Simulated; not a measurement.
# Neighbours in Cd₂TeSe, shell by shell

Cd₂TeSe, tetragonal, space group P4̄m2 (No. 115), with a = 4.451 Å and c = 6.269 Å. Cell and atoms were relaxed with PBEsol.

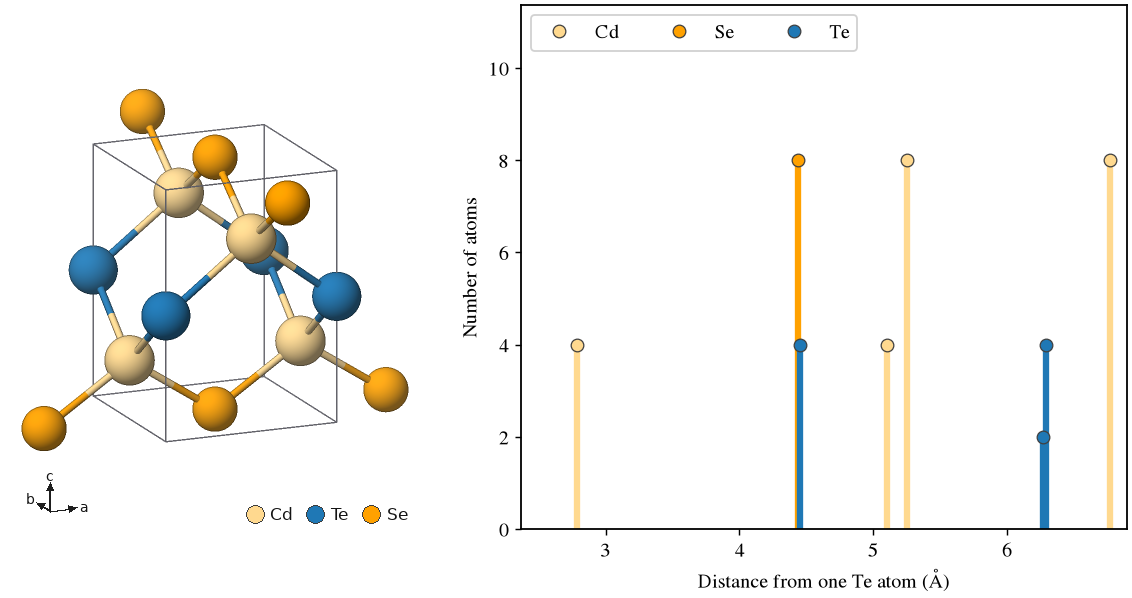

Counting outward from one Te, the atoms come in shells: 4 Cd at 2.79 Å, 8 Se at 4.44 Å, 4 Te at 4.45 Å and 4 Cd at 5.10 Å. These are the distances at which a pair distribution function of the crystal peaks. The nearest other Te atoms lie 4.45 Å away, 1.60 times as far as the first shell.

| distance (Å) | element | atoms |
| --- | --- | --- |
| 2.787 | Cd | 4 |
| 4.442 | Se | 8 |
| 4.451 | Te | 4 |
| 5.102 | Cd | 4 |
| 5.252 | Cd | 8 |
| 6.269 | Te | 2 |
| 6.295 | Te | 4 |
| 6.771 | Cd | 8 |

The structure is taken as given: this run doesn't tell whether it is the form that the compound takes at room conditions.

Cost of the run (cell relaxation, PBEsol, Cd2TeSe, 4 atoms, k-mesh 8×8×6, cutoff 420 eV): 16 s of wall time on 4 threads of Arm Neoverse V2, shared host.
